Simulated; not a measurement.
**Charge state −1 of I_C in SiC (P6_3mc)**

One charge state (−1) of a substitutional impurity in SiC (P6_3mc), run in a cell of 108 host atoms with 1 C taken out and 1 I put in.

Program: an electronic-structure code. Level of theory: plane-wave PAW DFT, r2SCAN; relaxation and single points of a defect supercell at fixed charge in a uniform background. Results are calculated unless marked as measured.

### 1. Set-up

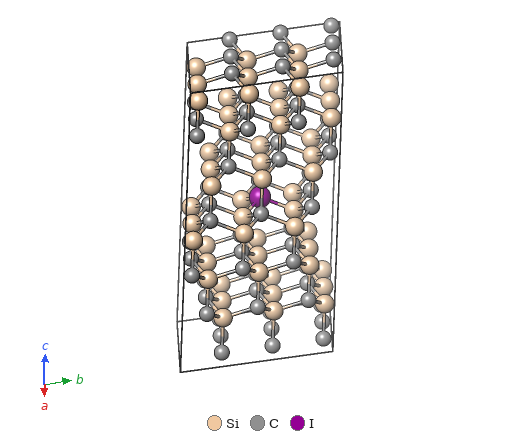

The cell as given, slightly off an axis (silicon light orange, carbon grey, iodine purple). Bonds to atoms that aren't drawn are left out. Some periodic images of atoms are drawn too.

The cell holds 108 atoms: 54 Si, 53 C and 1 I. Cell: a = 9.236 Å, b = 9.236 Å, c = 15.108 Å, α = 90.0°, β = 90.0°, γ = 120.0°. It derives from SiC (space group P6_3mc). Nearest the centre at fractional (0.556, 0.444, 0.542): I59 at 0.00 Å, Si89 at 1.89 Å, Si53 at 1.89 Å, Si101 at 1.89 Å, Si51 at 1.89 Å, C23 at 3.08 Å, C47 at 3.08 Å, C11 at 3.08 Å. The cell carries charge −1.

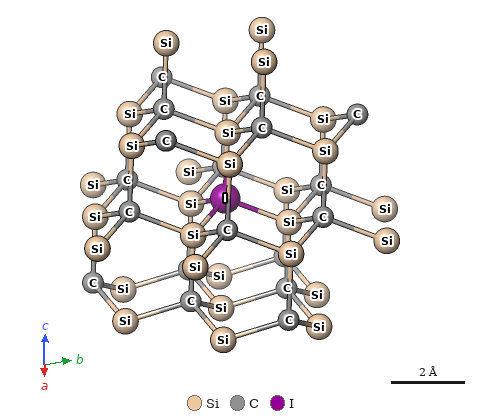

The atoms within 5 Å of the centre.

Known beforehand: the electronic dielectric constant, (7.09, 7.09, 7.35), and the static one, (10.43, 10.43, 10.95), computed on the host (DFPT, PBEsol, on the r2SCAN cell), and a cell off the functional's own equilibrium shifts the ionic part.

The cell's shortest repeat is 9.2 Å.

### 2. Geometry, r2SCAN

Random displacements of about 0.05 Å break the site symmetry at the start, so that the relaxation can reach a distorted minimum if there is one. Forces are taken at one point at (¼, ¼, ¼). The cell holds 1 electron more than the neutral one, with a uniform background that keeps it neutral on the whole.

qm1.relax/input.yaml

```yaml
crystal:
  lattice:
    - [9.23599493, 0.0, 0.0]
    - [-4.61799746, 7.99860624, 0.0]
    - [0.0, 0.0, 15.1078644]
  atoms:
    - { symbol: Si, position: [0.11111111, 0.22222222, 0.8329854] }
    - { symbol: Si, position: [0.22222222, 0.11111111, 0.3329854] }
    - { symbol: Si, position: [0.22222222, 0.11111111, 0.66650102] }
[... 1 atom line left out ...]
    - { symbol: Si, position: [0.0, 0.0, 0.49972248] }
[... 3 atom lines left out ...]
    - { symbol: C, position: [0.11111111, 0.22222222, 0.70799668] }
[... 1 atom line left out ...]
    - { symbol: C, position: [0.22222222, 0.11111111, 0.54152848] }
[... 2 atom lines left out ...]
    - { symbol: Si, position: [0.22222222, 0.44444444, 0.3329854] }
    - { symbol: Si, position: [0.22222222, 0.44444444, 0.66650102] }
[... 1 atom line left out ...]
    - { symbol: Si, position: [0.0, 0.33333333, 0.49972248] }
[... 5 atom lines left out ...]
    - { symbol: C, position: [0.22222222, 0.44444444, 0.54152848] }
[... 5 atom lines left out ...]
    - { symbol: Si, position: [0.0, 0.66666667, 0.49972248] }
[... 2 atom lines left out ...]
    - { symbol: C, position: [0.0, 0.66666667, 0.37436694] }
[... 4 atom lines left out ...]
    - { symbol: Si, position: [0.44444444, 0.22222222, 0.8329854] }
    - { symbol: Si, position: [0.55555556, 0.11111111, 0.3329854] }
    - { symbol: Si, position: [0.55555556, 0.11111111, 0.66650102] }
[... 1 atom line left out ...]
    - { symbol: Si, position: [0.33333333, 0.0, 0.49972248] }
[... 2 atom lines left out ...]
    - { symbol: C, position: [0.33333333, 0.0, 0.37436694] }
    - { symbol: C, position: [0.44444444, 0.22222222, 0.70799668] }
[... 1 atom line left out ...]
    - { symbol: C, position: [0.55555556, 0.11111111, 0.54152848] }
[... 1 atom line left out ...]
    - { symbol: Si, position: [0.44444444, 0.55555556, 0.8329854] }
    - { symbol: Si, position: [0.55555556, 0.44444444, 0.3329854] }
    - { symbol: Si, position: [0.55555556, 0.44444444, 0.66650102] }
[... 1 atom line left out ...]
    - { symbol: Si, position: [0.33333333, 0.33333333, 0.49972248] }
[... 2 atom lines left out ...]
    - { symbol: C, position: [0.33333333, 0.33333333, 0.37436694] }
    - { symbol: C, position: [0.44444444, 0.55555556, 0.70799668] }
[... 1 atom line left out ...]
    - { symbol: I, position: [0.55555556, 0.44444444, 0.54152848] }
[... 2 atom lines left out ...]
    - { symbol: Si, position: [0.55555556, 0.77777778, 0.3329854] }
    - { symbol: Si, position: [0.55555556, 0.77777778, 0.66650102] }
[... 1 atom line left out ...]
    - { symbol: Si, position: [0.33333333, 0.66666667, 0.49972248] }
[... 2 atom lines left out ...]
    - { symbol: C, position: [0.33333333, 0.66666667, 0.37436694] }
[... 2 atom lines left out ...]
    - { symbol: C, position: [0.55555556, 0.77777778, 0.54152848] }
[... 5 atom lines left out ...]
    - { symbol: Si, position: [0.66666667, 0.0, 0.49972248] }
[... 3 atom lines left out ...]
    - { symbol: C, position: [0.77777778, 0.22222222, 0.70799668] }
[... 3 atom lines left out ...]
    - { symbol: Si, position: [0.77777778, 0.55555556, 0.8329854] }
    - { symbol: Si, position: [0.88888889, 0.44444444, 0.3329854] }
    - { symbol: Si, position: [0.88888889, 0.44444444, 0.66650102] }
[... 1 atom line left out ...]
    - { symbol: Si, position: [0.66666667, 0.33333333, 0.49972248] }
[... 2 atom lines left out ...]
    - { symbol: C, position: [0.66666667, 0.33333333, 0.37436694] }
    - { symbol: C, position: [0.77777778, 0.55555556, 0.70799668] }
[... 1 atom line left out ...]
    - { symbol: C, position: [0.88888889, 0.44444444, 0.54152848] }
[... 2 atom lines left out ...]
    - { symbol: Si, position: [0.88888889, 0.77777778, 0.3329854] }
    - { symbol: Si, position: [0.88888889, 0.77777778, 0.66650102] }
[... 1 atom line left out ...]
    - { symbol: Si, position: [0.66666667, 0.66666667, 0.49972248] }
[... 2 atom lines left out ...]
    - { symbol: C, position: [0.66666667, 0.66666667, 0.37436694] }
    - { symbol: C, position: [0.77777778, 0.88888889, 0.70799668] }
[... 1 atom line left out ...]
    - { symbol: C, position: [0.88888889, 0.77777778, 0.54152848] }
    - { symbol: C, position: [0.77777778, 0.88888889, 0.04152848] }
  host:
    repeats: [3, 3, 1]
    atoms:
      - { symbol: Si, position: [0.33333333, 0.66666667, 0.8329854] }
      - { symbol: Si, position: [0.66666667, 0.33333333, 0.3329854] }
      # ... 10 more atoms of the perfect host
total_charge: -1
basis:
  ecutwfc: 500
  xc_grid: 2
hamiltonian:
  xc: r2scan
  pseudopotentials: { kind: paw, paw: { folder: soft_1 } }
kpoints:
  mp_grid: { grid: [1, 1, 1], shift: [0.25, 0.25, 0.25] }
scf:
  occupations: { method: fixed }
  max_iter: 60
output:
  forces: true
  charged_corrections:
    epsilon: [7.09, 7.09, 7.35]
    static_epsilon: [10.43, 10.43, 10.95]
    defect_position: [0.555556, 0.444444, 0.541528]
relax:
  f_tol: 0.02
  max_steps: 80
  random_displacement: { amplitude: 0.05, seed: 9511 }
checkpoint:
  write: "../qm1.relax.run"
  compress: false
  write_wavefunctions: true
  write_every: 100000
```

Launch:

```console
> dft run input.yaml --threads 4 --pin off --max-ram 15073MiB --backend cpu --events-out ev --progress --plain --runs-dir out
```

Numbers of over 12 decimals in the logs are rounded to 6 here.

The program printed:

```text
[... repeated set-up lines and file paths are left out, and long positions are rounded to six places ...]
Engine: dft, x86_64-unknown-linux-gnu
Pseudopotentials: kind: paw
Pseudopotential: Si, paw, valence charge 4, recommended cutoff 500 eV (meta_gga), soft_1/Si.paw
Pseudopotential: C, paw, valence charge 4, recommended cutoff 500 eV (meta_gga), soft_1/C.paw
Pseudopotential: I, paw, valence charge 17, recommended cutoff 500 eV (meta_gga), soft_1/I.paw
Functional definition: r2SCAN
  parameter k0 = 0.174
  parameter k1 = 0.065
  parameter a1 = 4.9479
  exchange = r2scan_x(k0 = k0, k1 = k1, a1 = a1)
  correlation = r2scan_c
Crystal: 108 atoms, lattice volume = 1116.095 Å³
Basis set: ecut = 500 eV, 28399 PW (Γ), exchange–correlation on 144×144×240 points (8 copies of the dense FFT grid, shifted against one another)
Bands: 331, of which v1, the nominal top of the filled ones, is band 223 counted from 1 (222 counted from 0)
Symmetry: 1 space group operations
k-points: 1
Non-local potential: Si, projectors of the file, l = 0: 2, l = 1: 2, l = 2: 1
Non-local potential: C, projectors of the file, l = 0: 2, l = 1: 2, l = 2: 1
Non-local potential: I, projectors of the file, l = 0: 2, l = 1: 2, l = 2: 2, l = 3: 1
PAW form: soft (Blöchl's): semilocal exchange-correlation on the pseudo side does not see the compensation charge
PAW frozen core: Si, regenerated for the run's functional (the file was generated under x = pbe(κ = 0.804, μ = 0.219515), c = pbe(β = 0.066725))
PAW frozen core: C, regenerated for the run's functional (the file was generated under x = pbe(κ = 0.804, μ = 0.219515), c = pbe(β = 0.066725))
PAW frozen core: I, regenerated for the run's functional (the file was generated under x = pbe(κ = 0.804, μ = 0.219515), c = pbe(β = 0.066725))
PAW one-centre angular grid: Si, 302 points (default); XC on 160 Gauss nodes
PAW one-centre angular grid: C, 302 points (default); XC on 219 of its mesh's 2255 points in the sphere
PAW one-centre angular grid: I, 590 points (default); XC on 160 Gauss nodes
Initial density: superposition of atomic densities (chi_scale 0.1, normalization cell, long waves kept (reshape's long-wave potential 0.31 eV rms))
Initial wavefunctions: pseudopotential atomic-orbital guess
Functional: x = r2scan, c = r2scan; τ floored in thin density (d = 2e-4 eV/Å³)
SCF iter   1: F=—  HF=-55430.492341 eV  |F-HF|=—  |Δ(HF+E_count)|=         —  Δρ=1.32e-1  dr2=2.92e2  dr2_τ=2.73e1  ethr=3.10e-3  ⟨swp⟩=5.0  Hψ=1125  notcnv=0  defer=105
preconditioner: auto → Resta (q_TF=auto, 2.342 Å⁻¹)  ε∞=3.9  [insulator: Δε(μ)=0.350 eV  Ē_g=13.683 eV  n_scr=244 (ndim 8)  ℏωp=23.2 eV  f_vac=0.000  ε∞_Penn≈3.9]
SCF iter   2: F=—  HF=-55367.296749 eV  |F-HF|=—  |Δ(HF+E_count)|=    6.32e1  Δρ=4.96e-2  dr2=3.76e1  dr2_τ=2.94e0  ethr=3.10e-3  ⟨swp⟩=6.0  Hψ=730  notcnv=0  defer=105
SCF iter   3: F=—  HF=-55365.823599 eV  |F-HF|=—  |Δ(HF+E_count)|=    1.47e0  Δρ=2.44e-2  dr2=5.08e0  dr2_τ=1.81e-1  ethr=3.10e-3  ⟨swp⟩=4.0  Hψ=572  notcnv=0  defer=106
SCF iter   4: F=—  HF=-55366.805181 eV  |F-HF|=—  |Δ(HF+E_count)|=   9.82e-1  Δρ=8.49e-3  dr2=1.04e0  dr2_τ=3.96e-2  ethr=1.14e-3  ⟨swp⟩=3.0  Hψ=356  notcnv=0  defer=106
SCF iter   5: F=—  HF=-55366.892036 eV  |F-HF|=—  |Δ(HF+E_count)|=   8.69e-2  Δρ=1.88e-3  dr2=2.59e-1  dr2_τ=3.93e-3  ethr=2.33e-4  ⟨swp⟩=4.0  Hψ=456  notcnv=0  defer=106
SCF iter   6: F=—  HF=-55366.868661 eV  |F-HF|=—  |Δ(HF+E_count)|=   2.34e-2  Δρ=6.79e-4  dr2=4.72e-3  dr2_τ=2.01e-4  ethr=5.80e-5  ⟨swp⟩=3.0  Hψ=345  notcnv=0  defer=106
SCF iter   7: F=—  HF=-55366.869934 eV  |F-HF|=—  |Δ(HF+E_count)|=   1.27e-3  Δρ=2.36e-4  dr2=1.29e-3  dr2_τ=6.32e-5  ethr=1.06e-6  ⟨swp⟩=3.0  Hψ=455  notcnv=0  defer=106
SCF iter   8: F=—  HF=-55366.869925 eV  |F-HF|=—  |Δ(HF+E_count)|=   8.74e-6  Δρ=5.05e-5  dr2=4.87e-5  dr2_τ=2.02e-6  ethr=2.90e-7  ⟨swp⟩=2.0  Hψ=395  notcnv=0  defer=106
SCF iter   9: F=-55366.869931 eV  HF=-55366.869933 eV  |F-HF|=2.05e-6  |Δ(HF+E_count)|=   7.57e-6  Δρ=1.41e-5  dr2=4.12e-6  dr2_τ=2.06e-7  ethr=2.24e-9  ⟨swp⟩=7.0  Hψ=1131  notcnv=0
SCF 1 converged in 9 iterations: F = -55366.869931 eV  dr2 = 4.12e-6
  greatest PAW one-centre occupation: 1.000 electrons in one spin orbital (limit 2), on the I atom at site 58 (counted from 0), in its partial waves of l = 2
relax step   1: F+E_penalty+E_count = -55366.86993097 eV  Δ(F+E_penalty+E_count) = +0.000e0 eV  max|allowed force component| = 2.834e1 eV/Å  Δτ_max = 0.0000 Å  (9 SCF iters, dr2 threshold 1.00e-5 eV, accepted)
[... the SCF cycles and remarks between the steps are left out from here to the last step ...]
relax step   2: F+E_penalty+E_count = -55378.85181774 eV  Δ(F+E_penalty+E_count) = -1.198e1 eV  max|allowed force component| = 1.113e1 eV/Å  Δτ_max = 0.1949 Å  (8 SCF iters, dr2 threshold 1.00e-4 eV, accepted)
relax step   3: F+E_penalty+E_count = -55386.39511038 eV  Δ(F+E_penalty+E_count) = -7.543e0 eV  max|allowed force component| = 4.928e0 eV/Å  Δτ_max = 0.1947 Å  (7 SCF iters, dr2 threshold 1.00e-4 eV, accepted)
relax step   4: F+E_penalty+E_count = -55388.73536632 eV  Δ(F+E_penalty+E_count) = -2.340e0 eV  max|allowed force component| = 1.250e0 eV/Å  Δτ_max = 0.1978 Å  (8 SCF iters, dr2 threshold 1.00e-4 eV, accepted)
relax step   5: F+E_penalty+E_count = -55389.03510822 eV  Δ(F+E_penalty+E_count) = -2.997e-1 eV  max|allowed force component| = 5.800e-1 eV/Å  Δτ_max = 0.2000 Å  (7 SCF iters, dr2 threshold 1.00e-4 eV, accepted)
relax step   6: F+E_penalty+E_count = -55389.16769853 eV  Δ(F+E_penalty+E_count) = -1.326e-1 eV  max|allowed force component| = 5.710e-1 eV/Å  Δτ_max = 0.0940 Å  (6 SCF iters, dr2 threshold 2.16e-5 eV, accepted)
relax step   7: F+E_penalty+E_count = -55389.25852032 eV  Δ(F+E_penalty+E_count) = -9.082e-2 eV  max|allowed force component| = 2.921e-1 eV/Å  Δτ_max = 0.0572 Å  (5 SCF iters, dr2 threshold 7.02e-5 eV, accepted)
relax step   8: F+E_penalty+E_count = -55389.27251671 eV  Δ(F+E_penalty+E_count) = -1.400e-2 eV  max|allowed force component| = 2.109e-1 eV/Å  Δτ_max = 0.0420 Å  (6 SCF iters, dr2 threshold 2.23e-5 eV, accepted)
relax step   9: F+E_penalty+E_count = -55389.28216643 eV  Δ(F+E_penalty+E_count) = -9.650e-3 eV  max|allowed force component| = 1.795e-1 eV/Å  Δτ_max = 0.0181 Å  (5 SCF iters, dr2 threshold 1.16e-5 eV, accepted)
relax step  10: F+E_penalty+E_count = -55389.29191442 eV  Δ(F+E_penalty+E_count) = -9.748e-3 eV  max|allowed force component| = 2.317e-1 eV/Å  Δτ_max = 0.0201 Å  (6 SCF iters, dr2 threshold 1.68e-5 eV, accepted)
relax step  11: F+E_penalty+E_count = -55389.25096221 eV  Δ(F+E_penalty+E_count) = +4.095e-2 eV  max|allowed force component| = 6.399e-1 eV/Å  Δτ_max = 0.1734 Å  (6 SCF iters, dr2 threshold 3.89e-5 eV, rejected (line search))
relax step  12: F+E_penalty+E_count = -55389.31295964 eV  Δ(F+E_penalty+E_count) = -2.105e-2 eV  max|allowed force component| = 2.160e-1 eV/Å  Δτ_max = 0.0488 Å  (8 SCF iters, accepted)
relax step  13: F+E_penalty+E_count = -55389.32861503 eV  Δ(F+E_penalty+E_count) = -1.566e-2 eV  max|allowed force component| = 1.231e-1 eV/Å  Δτ_max = 0.0975 Å  (5 SCF iters, dr2 threshold 4.05e-5 eV, accepted)
relax step  14: F+E_penalty+E_count = -55389.33262429 eV  Δ(F+E_penalty+E_count) = -4.009e-3 eV  max|allowed force component| = 7.359e-2 eV/Å  Δτ_max = 0.0340 Å  (6 SCF iters, dr2 threshold 4.92e-6 eV, accepted)
relax step  15: F+E_penalty+E_count = -55389.33382546 eV  Δ(F+E_penalty+E_count) = -1.201e-3 eV  max|allowed force component| = 2.329e-2 eV/Å  Δτ_max = 0.0114 Å  (5 SCF iters, dr2 threshold 1.76e-6 eV, accepted)
relax step  16: F+E_penalty+E_count = -55389.33337556 eV  Δ(F+E_penalty+E_count) = +4.499e-4 eV  max|allowed force component| = 3.800e-2 eV/Å  Δτ_max = 0.0100 Å  (6 SCF iters, rejected (line search))
SCF iter   1: F=—  HF=-55389.334587 eV  |F-HF|=—  |Δ(HF+E_count)|=         —  Δρ=2.73e-4  dr2=1.71e-3  dr2_τ=3.73e-4  ethr=3.79e-6  ⟨swp⟩=5.0  Hψ=630  notcnv=0  defer=106
SCF iter   2: F=—  HF=-55389.334453 eV  |F-HF|=—  |Δ(HF+E_count)|=   1.34e-4  Δρ=1.12e-4  dr2=2.28e-4  dr2_τ=4.93e-6  ethr=3.82e-7  ⟨swp⟩=3.0  Hψ=562  notcnv=0  defer=106
SCF iter   3: F=—  HF=-55389.334431 eV  |F-HF|=—  |Δ(HF+E_count)|=   2.19e-5  Δρ=6.23e-5  dr2=4.86e-5  dr2_τ=5.62e-7  ethr=5.11e-8  ⟨swp⟩=2.0  Hψ=451  notcnv=0  defer=105
SCF iter   4: F=—  HF=-55389.333988 eV  |F-HF|=—  |Δ(HF+E_count)|=   4.43e-4  Δρ=1.48e-5  dr2=2.20e-6  dr2_τ=7.45e-8  ethr=1.09e-8  ⟨swp⟩=2.0  Hψ=451  notcnv=0  defer=103
SCF iter   5: F=—  HF=-55389.333989 eV  |F-HF|=—  |Δ(HF+E_count)|=   5.40e-7  Δρ=3.78e-6  dr2=2.62e-7  dr2_τ=9.81e-9  ethr=4.93e-10  ⟨swp⟩=3.0  Hψ=448  notcnv=0  defer=103
SCF iter   6: F=-55389.333989 eV  HF=-55389.333989 eV  |F-HF|=3.57e-9  |Δ(HF+E_count)|=   3.81e-8  Δρ=1.23e-6  dr2=2.23e-8  dr2_τ=6.85e-10  ethr=2.24e-11  ⟨swp⟩=5.0  Hψ=1001  notcnv=0
SCF 17 converged in 6 iterations: F = -55389.333989 eV  dr2 = 2.23e-8
relax step  17: F+E_penalty+E_count = -55389.33398906 eV  Δ(F+E_penalty+E_count) = -1.636e-4 eV  max|allowed force component| = 6.175e-3 eV/Å  Δτ_max = 0.0035 Å  (6 SCF iters, accepted)
NSCF: frozen V_eff on 1 k-points
the band table was solved once a step of the walk had ended and its energy, with any forces and stress, was formed, with the checks that follow a solve (1753 applications of the Hamiltonian). They found nothing against the state; [...]
iter 1 solved again at ethr=5.01e-12 eV; its pass at ethr=3.10e-3 eV (dr2=2.24e-8 eV) is discarded
SCF iter   1: F=—  HF=-55389.333989 eV  |F-HF|=—  |Δ(HF+E_count)|=         —  Δρ=1.23e-6  dr2=2.23e-8  dr2_τ=6.84e-10  ethr=5.01e-12  ⟨swp⟩=1.0  Hψ=920  notcnv=0
SCF iter   2: F=-55389.333989 eV  HF=-55389.333989 eV  |F-HF|=2.63e-9  |Δ(HF+E_count)|=   3.13e-9  Δρ=7.29e-7  dr2=4.67e-9  dr2_τ=9.42e-11  ethr=5.00e-12  ⟨swp⟩=3.0  Hψ=776  notcnv=0
SCF 18 converged in 2 iterations: F = -55389.333989 eV  dr2 = 4.67e-9
NSCF: frozen V_eff on 1 k-points
the band table was solved once a step of the walk had ended and its energy, with any forces and stress, was formed, with the checks that follow a solve (1086 applications of the Hamiltonian). They found nothing against the state; [...]
SCF converged after 2 iterations
Free energy (F): -55389.333989 eV
Harris-Foulkes:  -55389.333989 eV  (|F-HF|=2.63e-9)
Internal energy: -55389.333989 eV  (E = F + TS)
E sigma→0 (E₀):  -55389.333989 eV
Fermi energy:    12.000272 eV
--- Per-component energies (eV) ---
  E_band       = 1132.601720
  E_kinetic    = 7343.364836
  E_local      = -7277.614805  (includes V_loc(G=0)·N_el)
  E_nonlocal   = 2484.216706
  E_hartree    = 2788.701525
  E_xc         = -5558.545698
  E_vxc        = -6455.040493  (∫ρ·V_xc dr)
  E_paw        = -38181.590604  (= ΣΔE_a)
  E_vpaw       = -841.419189  (= ΣTr[D̂ρ^β])
  E_aug_tail   = 0.000132  (compensation charges beyond the density's cutoff)
  E_vtau       = 301.691545  (kinetic-family band-sum trace: ∫τ·v_τ [+ j·A + Jᵃ·Aᵃ] dr)
  E_ewald      = -16982.498768
  E_core_change = -5.367313  (= ΣΔE_core)
  E_smearing   = -0.000000  (= −TS)
  E_closure    = 0.000000  (closes the sum)
  E_deformation_potential = -18.384194  (in the stress; not in F)
  Σ components = -55389.333989   (vs F -55389.333989, Δ=0.00e0)
--- Forces (eV/Å), atoms counted from 1 ---
  atom   1  Si    -0.00001645     0.00007409     0.00236816
  atom   2  Si     0.00002896    -0.00050441    -0.00008725
  [... 8 atoms left out ...]
  atom  11  C     -0.00015463     0.00033509    -0.00051125
  [... 11 atoms left out ...]
  atom  23  C     -0.00020295    -0.00118100    -0.00070879
  [... 23 atoms left out ...]
  atom  47  C     -0.00015995     0.00096186    -0.00036867
  [... 3 atoms left out ...]
  atom  51  Si    -0.00066833    -0.00037242     0.00107148
  [... 1 atom left out ...]
  atom  53  Si     0.00147699     0.00060771    -0.00065004
  [... 5 atoms left out ...]
  atom  59  I      0.00182093    -0.00028808    -0.00640929
  [... 11 atoms left out ...]
  atom  71  C      0.00017354     0.00146771    -0.00067016
  [... 17 atoms left out ...]
  atom  89  Si    -0.00214966     0.00111166     0.00011142
  [... 11 atoms left out ...]
  atom 101  Si     0.00013848    -0.00266125    -0.00035010
  [... 5 atoms left out ...]
  atom 107  C      0.00012341    -0.00020797     0.00028975
  [... 1 atom left out ...]
  max |Σ_I F_I| component: 2.89e-2 eV/Å
--- Charged-cell corrections in eV (Makov–Payne, q = -1.000 e, ε = [10.430, 10.430, 10.950]) ---
  F (periodic)     = -55389.333989  (uncorrected; the corrections below are reported, never added to it)
  E_corr1          = +0.166523  (monopole, q²α_M/2ε̄L, of the cell on which ε is isotropic)
  F Makov-Payne    = -55389.167466  (F + E_corr1; no measured alignment; for a localised charge, not one spread in a band: unchecked)
  no potential alignment in this run, which stands beside a crystal: run the host's input off dft write-host-input, and read the two finished runs by dft place-levels (neither reads a slab, a wire or a sheet, whose cell leaves a vacuum)
--- Band table (eV) ---
  k-point 0: bands = ["-37.0396", "-37.0269", "-36.9598", "-36.9360", [... 323 left out ...] "18.3919", "18.4388", "18.4638", "18.4830"]
--- Relaxed structure (17 steps of the walk, 15 accepted, 0 SCFs on fresh bases) ---
  F+E_penalty+E_count = -55389.33398906 eV   max|allowed force component| = 6.175e-3 eV/Å
  atoms:
    - { symbol: Si, position: [0.112208, 0.222010, 0.833882] }
    - { symbol: Si, position: [0.219336, 0.109264, 0.330347] }
    [... 8 atoms left out ...]
    - { symbol: C, position: [0.218494, 0.106997, 0.542038] }
    [... 11 atoms left out ...]
    - { symbol: C, position: [0.212028, 0.443544, 0.540695] }
    [... 23 atoms left out ...]
    - { symbol: C, position: [0.547658, 0.105058, 0.544831] }
    [... 3 atoms left out ...]
    - { symbol: Si, position: [0.554692, 0.445204, 0.715954] }
    [... 1 atom left out ...]
    - { symbol: Si, position: [0.280074, 0.309548, 0.490233] }
    [... 5 atoms left out ...]
    - { symbol: I, position: [0.559057, 0.440219, 0.546432] }
    [... 11 atoms left out ...]
    - { symbol: C, position: [0.556070, 0.787156, 0.540755] }
    [... 17 atoms left out ...]
    - { symbol: Si, position: [0.712003, 0.288833, 0.483474] }
    [... 11 atoms left out ...]
    - { symbol: Si, position: [0.690184, 0.719102, 0.490405] }
    [... 5 atoms left out ...]
    - { symbol: C, position: [0.892950, 0.781396, 0.542132] }
    [... 1 atom left out ...]
```

The job ended after 3.4 min (4 threads of Intel Xeon 6975P-C (Granite Rapids), shared host; peak memory 3.2 GiB; 13 min of CPU time).

(Part 1 of 2 ends here.)

[Logs are printed without paths, hosts, clocks, repeated set-up lines and the standing remarks that a program may print on its own settings, such as how far it seeks lower states.]

[Hosts, paths, dates, database ids (printed as entryN), source tags and the programs' standing remarks are cut or masked in the printed files.]

[A defect's name tells the site on which it was built; relaxed atoms can leave that site.]

[For some hosts the program warned that the k-mesh of the response run may be too coarse for force constants and the static dielectric constant; such warnings are not shown here.]
